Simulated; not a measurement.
# What the image correction does: V_Be(2) in Be₃N₂

A Be vacancy (V_Be(2)) in Be₃N₂ (P6₃/mmc), in a supercell of 120 atoms. The energies are PBEsol results of an electronic-structure code. The number in brackets tells inequivalent sites apart, in the order of the run's input. The same total energies are turned into formation energies twice: with the image charges screened by the host's static dielectric constant, and with no image correction.

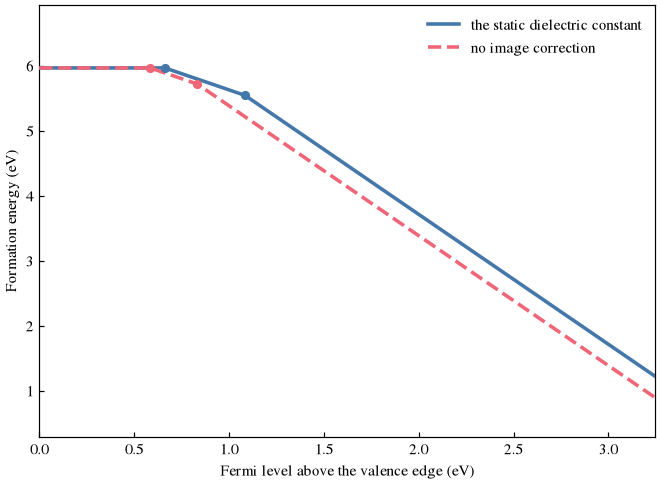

| charge state | static dielectric constant (eV) | no image correction (eV) | difference (eV) |
| --- | --- | --- | --- |
| +1 | 6.18 | 6.08 | −0.10 |
| 0 | 5.97 | 5.97 | 0.00 |
| −1 | 6.63 | 6.55 | −0.08 |
| −2 | 7.71 | 7.38 | −0.33 |

A very large dielectric constant was given, which removes the image correction; the state −2 shifts down by 0.33 eV, while the neutral one stays. ε(0/−1) moves from 0.66 to 0.58 eV above the valence edge. Energies are for the Fermi level at the valence edge, with pure elements as references.

Values given without a source come from calculations.

Measured cost of this study's runs, whether or not they are used above, all on 4 threads of Arm Neoverse V1, shared host:

| run | level | formula | atoms | charge | k-mesh | cutoff | runs | wall time |
| --- | --- | --- | --- | --- | --- | --- | --- | --- |
| relaxation of atoms | PBEsol | Be71N48 | 119 | -2 to 0 | 1×1×1 | 420 eV | 2 | 67 s to 8.2 min each |
| relaxation of atoms | PBEsol, spin-polarised | Be71N48 | 119 | -1 to +1 | 1×1×1 | 420 eV | 4 | 2.4 to 8.7 min each |
| relaxation of atoms | PBEsol | Be3N2 | 30 | 0 | 2×2×1 | 420 eV | 1 | 2.5 s |
| SCF and bands | PBEsol | Be3N2 | 10 | 0 | 11×11×3 | 420 eV | 2 | 2.6 s each |
| SCF, from a saved state | PBEsol | Be71N48 | 119 | -2 to 0 | 2×2×2 | 420 eV | 6 | 1.9 to 2.2 min each |
| SCF and fields at the nuclei, from a saved state | PBEsol, spin-polarised | Be71N48 | 119 | -1 to +1 | 2×2×2 | 420 eV | 4 | 4.5 to 4.9 min each |
| SCF | PBEsol | Be3N2 | 30 | 0 | 4×4×2 | 420 eV | 1 | 3.1 s |
| place-levels (post-processing) | PBEsol | Be71N48 | 119 | 0 | – | – | 1 | 0.99 s |
| place-levels (post-processing) (altered settings) | PBEsol | Be71N48 | 119 | 0 | – | – | 1 | 0.95 s |

Each time is that of one step. Some steps read the files of earlier runs, which need not all be listed here.
